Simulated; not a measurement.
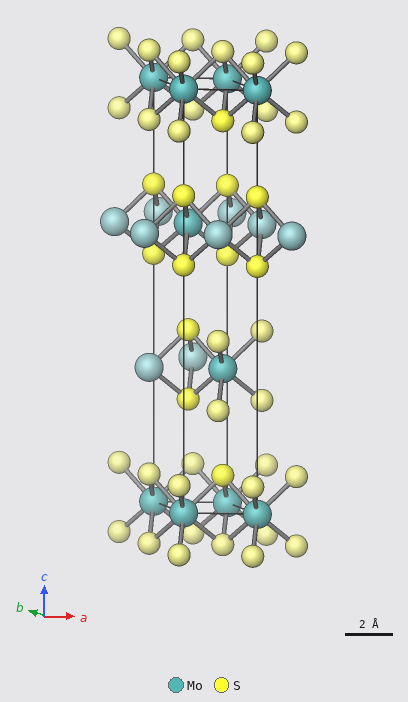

*The input geometry (ball-and-stick view of the cell 3 times as large as that of the calculation, set on its symmetry axes, seen slightly off an axis; neighbours outside the cell are drawn fainter).*

Single-point calculation of MoS₂

The run: single-point calculation of MoS₂ (3 atoms in the cell). Method and program: DFT LDA, scalar-relativistic, plane waves, PAW, spin-polarised.

The structure derives from an entry of the Crystallography Open Database.

Input file
```yaml
crystal:
  lattice:
    - [1.5814998946, 0.9130793898, 6.1233282105]
    - [-1.5814998946, 0.9130793898, 6.1233282105]
    - [0.0, -1.8261587797, 6.1233282105]
  atoms:
    - { symbol: Mo, position: [0.0, 0.0, 0.0], spin: 2.0 }
    - { symbol: S, position: [0.7484, 0.7484, 0.7484] }
    - { symbol: S, position: [0.5849, 0.5849, 0.5849] }
basis:
  ecutwfc: 420
  ecutrho_ratio: 4
kpoints:
  mp_grid: { grid: [12, 12, 12] }
hamiltonian:
  xc: lda
scf:
  occupations: { method: gaussian, width: 0.05 }
output:
  forces: true
  stress: true
  eigenvalues: true
  populations: true
magnetization:
  spin_polarized: true
```

Machine: 4 threads of AMD EPYC (Zen 5), 32 GiB of memory available, shared host.

Run as:
```bash
dft run input.yaml --threads 4 --pin off --max-ram 9216MiB --backend cpu --events-out ev --progress --plain --runs-dir out
```

What the program printed
```
basis.fft_grid_basis auto: the FFT boxes are laid along the combinations [[1, 0, -1], [0, 1, -1], [0, 0, 1]] of the cell's own vectors, 3.163, 3.163 and 6.390 Å long. The dense box has 24×24×45 points. Along the cell's own vectors, as sized, it would have 45×45×45, 3.52 times as many. Of the 6 symmetry operations that the crystal satisfies within crystal.symmetry.tolerance (time reversal apart; of a slab, those that keep its plane) the dense box along the cell's own vectors carries 6, and the one as laid loses 4 of those. basis.fft_grid_basis: typed keeps the cell's own vectors: state it where this run's energies or levels are differenced outside the engine with another run's, or held beside a run that keeps those vectors.
Engine: dft, x86_64-unknown-linux-gnu
Pseudopotentials: kind: paw
Pseudopotential: Mo, paw, valence charge 14, recommended cutoff 420 eV (normal), Mo.paw
Pseudopotential: S, paw, valence charge 6, recommended cutoff 420 eV (normal), S.paw
Functional definition: SPW92
  exchange = slater_x
  correlation = pw_c
Crystal: 3 atoms, lattice volume = 53.054 Å³
Basis set: ecut = 420 eV, 1011 PW (Γ), FFT grids on a1−a3, a2−a3, a3
Bands: 18, of which v1, the nominal top of the filled ones, is band 13 counted from 1 (12 counted from 0)
Symmetry: 6 space group operations
Space group: R3m (ITA 160), of the structure as read, at distance tolerance 3.8e-5 Å
Magnetic group: BNS 160.65 (UNI 1295), of the structure as read, at distance tolerance 3.8e-5 Å
k-points: 189 of 1728 (time reversal used)
Non-local potential: Mo, projectors of the file, l = 0: 3, l = 1: 2, l = 2: 2, l = 3: 1
Non-local potential: S, projectors of the file, l = 0: 2, l = 1: 2, l = 2: 2
PAW form: soft (Blöchl's): semilocal exchange-correlation on the pseudo side does not see the compensation charge
PAW frozen core: Mo, regenerated for the run's functional, and the local potential with it (the file was generated under x = pbe(κ = 0.804, μ = 0.2195149727645171), c = pbe(β = 0.06672455060314922))
PAW frozen core: S, regenerated for the run's functional, and the local potential with it (the file was generated under x = pbe(κ = 0.804, μ = 0.2195149727645171), c = pbe(β = 0.06672455060314922))
PAW one-centre angular grid: Mo, 590 points (default); XC on 64 Gauss nodes
PAW one-centre angular grid: S, 110 points (default); XC on 64 Gauss nodes
Initial density: superposition of atomic densities (chi_scale 0.1, normalization cell)
Starting moments: Σ|m| = 2 μB on 1 of 3 sites
Initial wavefunctions: pseudopotential atomic-orbital guess
Functional: x = slater, c = lda
SCF iter   1: F=—  HF=-6586.753314 eV  |F-HF|=—  |Δ(HF+E_count)|=         —  Δρ=7.21e-2 (↑7.21e-2 ↓3.30e-2)  dr2=3.98e0  dr2_m=8.24e-1  M=0.000 μB ∫|m|=0.110 μB  β_m=0.30  ethr=3.10e-3  ⟨swp⟩=6.0  Hψ=38049  notcnv=0
Mixer restart at iter 1: flushing history
preconditioner: auto → none  [insulator: Δε(μ)=0.544 eV  Ē_g=9.719 eV  σ=0.050 eV  W_gap=1.00  n_scr=16 (ndim 8)  ℏωp=21.6 eV  f_vac=0.003  D(μ)=0.00/eV (n_scr^D=0)  ε∞_Penn≈6.0]
SCF iter   2: F=—  HF=-6585.232844 eV  |F-HF|=—  |Δ(HF+E_count)|=    1.52e0  Δρ=3.51e-2 (↑3.51e-2 ↓3.05e-2)  dr2=4.95e-1  dr2_m=4.12e-1  M=0.000 μB ∫|m|=0.079 μB  β_m=0.35  ethr=3.10e-3  ⟨swp⟩=3.0  Hψ=17082  notcnv=0  defer=378
SCF iter   3: F=—  HF=-6584.949592 eV  |F-HF|=—  |Δ(HF+E_count)|=   2.83e-1  Δρ=2.29e-2 (↑2.29e-2 ↓1.66e-2)  dr2=1.18e-1  dr2_m=1.56e-1  M=0.000 μB ∫|m|=0.060 μB  β_m=0.42  ethr=1.90e-3  ⟨swp⟩=2.3  Hψ=11615  notcnv=0  defer=375
SCF iter   4: F=—  HF=-6584.842482 eV  |F-HF|=—  |Δ(HF+E_count)|=   1.07e-1  Δρ=8.86e-3 (↑6.52e-3 ↓8.86e-3)  dr2=2.87e-2  dr2_m=2.41e-2  M=0.000 μB ∫|m|=0.030 μB  β_m=0.49  ethr=4.52e-4  ⟨swp⟩=2.5  Hψ=11369  notcnv=0  defer=375
SCF iter   5: F=—  HF=-6584.837737 eV  |F-HF|=—  |Δ(HF+E_count)|=   4.74e-3  Δρ=7.24e-4 (↑6.79e-4 ↓7.24e-4)  dr2=1.85e-4  dr2_m=1.50e-4  M=0.000 μB ∫|m|=0.008 μB  β_m=0.70  ethr=1.10e-4  ⟨swp⟩=2.6  Hψ=13267  notcnv=0  defer=378
SCF iter   6: F=—  HF=-6584.837913 eV  |F-HF|=—  |Δ(HF+E_count)|=   1.76e-4  Δρ=2.88e-4 (↑1.71e-4 ↓2.88e-4)  dr2=2.39e-4  dr2_m=3.94e-6  M=0.000 μB ∫|m|=0.002 μB  β_m=0.64  ethr=7.10e-7  ⟨swp⟩=2.0  Hψ=11409  notcnv=0  defer=378
SCF iter   7: F=—  HF=-6584.837931 eV  |F-HF|=—  |Δ(HF+E_count)|=   1.80e-5  Δρ=1.62e-4 (↑1.34e-4 ↓1.62e-4)  dr2=1.65e-4  dr2_m=1.00e-6  M=0.000 μB ∫|m|=0.001 μB  β_m=0.45  ethr=7.10e-7  ⟨swp⟩=2.0  Hψ=9587  notcnv=0  defer=378
SCF iter   8: F=—  HF=-6584.837904 eV  |F-HF|=—  |Δ(HF+E_count)|=   2.75e-5  Δρ=3.33e-5 (↑3.10e-5 ↓3.33e-5)  dr2=5.27e-7  dr2_m=2.87e-7  M=0.000 μB ∫|m|=0.000 μB  β_m=0.63  ethr=6.33e-7  ⟨swp⟩=2.3  Hψ=8626  notcnv=0  defer=378
SCF iter   9: F=—  HF=-6584.837904 eV  |F-HF|=—  |Δ(HF+E_count)|=   6.37e-8  Δρ=1.07e-5 (↑1.07e-5 ↓5.67e-6)  dr2=1.44e-7  dr2_m=1.53e-8  M=0.000 μB ∫|m|=0.000 μB  β_m=0.64  ethr=2.03e-9  ⟨swp⟩=2.6  Hψ=12530  notcnv=0  defer=378
SCF iter  10: F=—  HF=-6584.837904 eV  |F-HF|=—  |Δ(HF+E_count)|=  2.18e-10  Δρ=3.13e-6 (↑3.13e-6 ↓1.90e-6)  dr2=9.82e-9  dr2_m=1.88e-9  M=0.000 μB ∫|m|=0.000 μB  β_m=0.68  ethr=5.55e-10  ⟨swp⟩=2.5  Hψ=10224  notcnv=0  defer=378
SCF iter  11: F=—  HF=-6584.837904 eV  |F-HF|=—  |Δ(HF+E_count)|=   4.31e-9  Δρ=8.01e-7 (↑8.01e-7 ↓5.90e-7)  dr2=5.77e-10  dr2_m=1.49e-10  M=0.000 μB ∫|m|=0.000 μB  β_m=0.71  ethr=3.78e-11  ⟨swp⟩=2.3  Hψ=9968  notcnv=0  defer=378
SCF iter  12: F=-6584.837904 eV  HF=-6584.837904 eV  |F-HF|=3.65e-10  |Δ(HF+E_count)|=  8.24e-10  Δρ=2.94e-7 (↑2.94e-7 ↓2.35e-7)  dr2=3.96e-10  dr2_m=3.54e-12  M=0.000 μB ∫|m|=0.000 μB  ethr=2.22e-12  ⟨swp⟩=7.1  Hψ=24776  notcnv=0
SCF 1 converged in 12 iterations: F = -6584.837904 eV  dr2 = 3.96e-10
  greatest PAW one-centre occupation: 0.999 electrons in one spin orbital (limit 2), on the Mo atom at site 0 (counted from 0), in its partial waves of l = 0
```

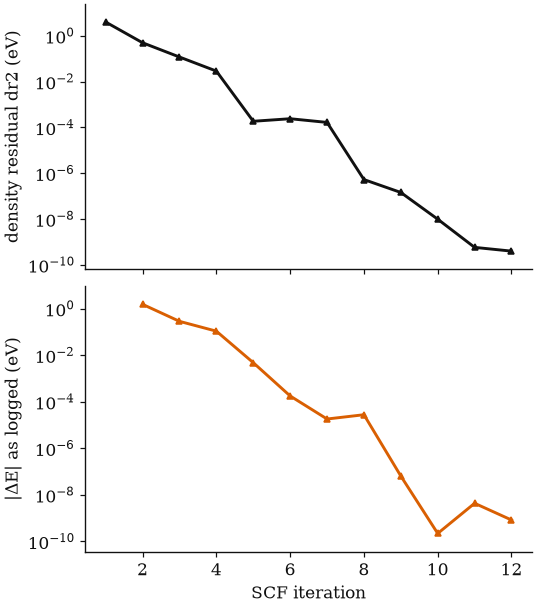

*Convergence of the self-consistent field: density residual dr2 and size of the energy change against the SCF iteration.*

The residual falls almost steadily, with no more than small rises.

```
WARN: the starting moments were not kept: the SCF closed with an absolute magnetisation of 1.3e-6 μB, where they sum to 2 μB in size (1 site). That is at most 0.1 of that sum. Measured as dr2_m measures the in/out step, that magnetisation stands 2.1e-13 eV from none, at or under the dr2_threshold of 1.0e-7 eV: it is no larger than a step whose dr2_m would equal this threshold. The system may hold no moment; this SCF shows only that its start led to no more than that. To try another start: raise the starting moments (crystal.atoms[].spin, magnetization.per_species, magnetization.initial_magnetization, or on a non-collinear deck that types none of these the spinor_matrix: blocks that start its atoms; where the total moment is fixed, keep their sum and leave initial_magnetization as it is; typed ones take the place of any that the run laid by itself, positive ones on a crystal's lanthanoids without a Hubbard term where scf.initial_density.shell_occupations: [] is typed) or, if the notice of its spin-set hold's release reads "site moments contracting" or "site moments show no strong build", lengthen the hold (scf.mixing.spin_hold: { on: { confirm: 4 } }). Each may lead to a state that holds a moment. A second SCF, from the converged charge density, with the starting moments and any scf.initial_density.shell_occupations laid on it anew, would have followed, and was not run: the deck does not ask for one (magnetization.retry_lost_moments is false, the default). To let it run, set magnetization.retry_lost_moments: true and run the deck again, where that key's refused combinations let it; where memory then withholds it, that run's warning says so.
SCF converged after 12 iterations
Magnetization: 0.0000 μB (13.0000 up, 13.0000 down)
Absolute magnetization: 0.0000 μB (∫|ρ↑−ρ↓|, with the PAW one-centre terms)
Spin contamination: 0.0000 ħ² per cell (⟨S²⟩ above its minimum at these occupations)
Per-site moments (μB) at R_I (Å): [(2.54692433220648e-7, 0.9752095170266714), (-2.2389987020400669e-7, 0.9752095170266714), (-2.5833049154979923e-7, 0.9753699517410133)]
Free energy (F): -6584.837904 eV
Harris-Foulkes:  -6584.837904 eV  (|F-HF|=3.65e-10)
Internal energy: -6584.837904 eV  (E = F + TS)
E sigma→0 (E₀):  -6584.837904 eV
Fermi energy:    11.330317 eV
--- Per-component energies (eV) ---
  E_band       = -160.072921
  E_kinetic    = 660.472600
  E_local      = -2037.139606  (includes V_loc(G=0)·N_el)
  E_nonlocal   = 206.519993
  E_hartree    = 787.637824
  E_xc         = -377.055140
  E_vxc        = -406.878995  (∫ρ·V_xc dr)
  E_paw        = -4226.995312  (= ΣΔE_a)
  E_vpaw       = -158.323495  (= ΣTr[D̂ρ^β])
  E_aug_tail   = 0.000020  (compensation charges beyond the density's cutoff)
  E_ewald      = -1599.057494
  E_core_change = 0.779211  (= ΣΔE_core)
  E_smearing   = -0.000000  (= −TS)
  E_closure    = 0.000000  (closes the sum)
  Σ components = -6584.837904   (vs F -6584.837904, Δ=0.00e0)
--- Forces (eV/Å), atoms counted from 1 ---
  atom   1  Mo     0.00000000     0.00000000    -0.00245494
  atom   2  S      0.00000000    -0.00000000     0.82397068
  atom   3  S      0.00000000     0.00000000    -0.82151790
  max |Σ_I F_I| component: 2.15e-6 eV/Å
--- Stress (GPa, compression-positive) ---
       -0.995466       0.000000       0.000000
        0.000000      -0.995466      -0.000000
       -0.000000      -0.000000       6.244127
  P = ⅓ Tr σ = 1.4177 GPa (14.177 kbar)
--- Band table (eV; the first three rows and the last of 378) ---
  k-point 0 ↑: bands = ["-50.5466", "-24.7878", "-24.5589", "-24.5589", "-4.3120", "-2.4449", "3.7581", "7.1481", "7.1481", "8.3573", "8.3573", "9.7202", "9.8028", "12.9037", "12.9037", "13.4356", "13.4356", "16.1625"]
  k-point 1 ↑: bands = ["-50.5438", "-24.7820", "-24.5879", "-24.5654", "-4.2016", "-2.4166", "3.8816", "6.9289", "7.2648", "8.0032", "8.1877", "9.7126", "9.9455", "12.8223", "13.0692", "13.0953", "13.3147", "16.6668"]
  k-point 2 ↑: bands = ["-50.5360", "-24.7662", "-24.6664", "-24.5831", "-3.8877", "-2.3360", "4.1955", "6.4358", "7.3173", "7.5933", "7.7887", "9.6137", "9.8585", "12.4361", "12.9573", "13.0103", "13.5516", "17.7447"]
  k-point 188 ↓: bands = ["-50.5466", "-24.7879", "-24.5589", "-24.5589", "-4.0949", "-2.8394", "4.7088", "7.1360", "7.1360", "7.4686", "8.3811", "8.3811", "11.0335", "12.9883", "12.9883", "13.3132", "13.3132", "16.2185"]
--- Löwdin populations: 3 sites ---
  site symbol       q [e]    m [muB]
     0     Mo     13.7318     0.0000
     1      S      6.0273    -0.0000
     2      S      6.0306    -0.0000
  spilling = 0.008088 (of n_electrons = 26.000000)
```

File populations.tsv
```
# site	symbol	l	j	q_up	q_dn
# orbitals = lowdin
# n_electrons = 26.000000
# spilling = 0.008088
0	Mo	0_4S	-	0.982007	0.982007
0	Mo	0_5S	-	0.259297	0.259297
0	Mo	1_4P	-	2.996266	2.996266
0	Mo	2_4D	-	2.628324	2.628324
1	S	0_3S	-	0.874851	0.874851
1	S	1_3P	-	2.138791	2.138791
2	S	0_3S	-	0.874956	0.874956
2	S	1_3P	-	2.140361	2.140361
```

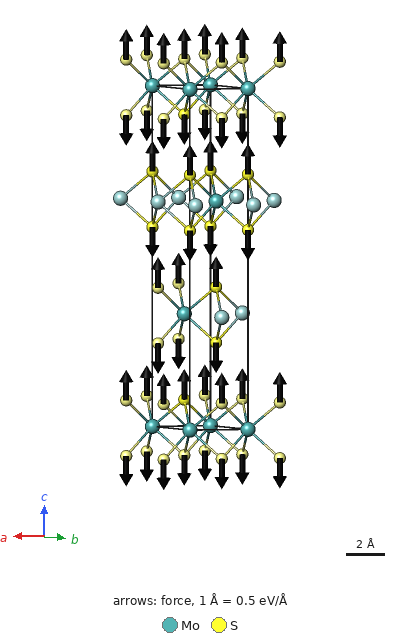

*Forces on the atoms as black arrows (ball-and-stick view of the cell 3 times as large as that of the calculation, set on its symmetry axes, seen at an oblique angle; neighbours outside the cell are drawn fainter); the smallest are left out.*

The largest act on S2, S3 (0.82 eV/Å). Atoms are counted from 1 in the order of the input and aren't labelled in the picture. The geometry is not a stationary point of this energy.

Results in brief

```csv
quantity,value
outcome,converged
space group (tolerance 0.01 Å),R3m (160)
electrons treated,26
free energy,−6584.8379 eV
Fermi energy,11.330 eV
gap on the k-point mesh,0.61 eV
net moment of the cell,0.00 μB
integrated absolute moment,0.00 μB
pressure,1.42 GPa
largest force (length of the vector),0.824 eV/Å
wall time,5.5 s (CPU time 18 s)
peak memory,0.68 GiB
```

The program warns: some starting moments were not kept.
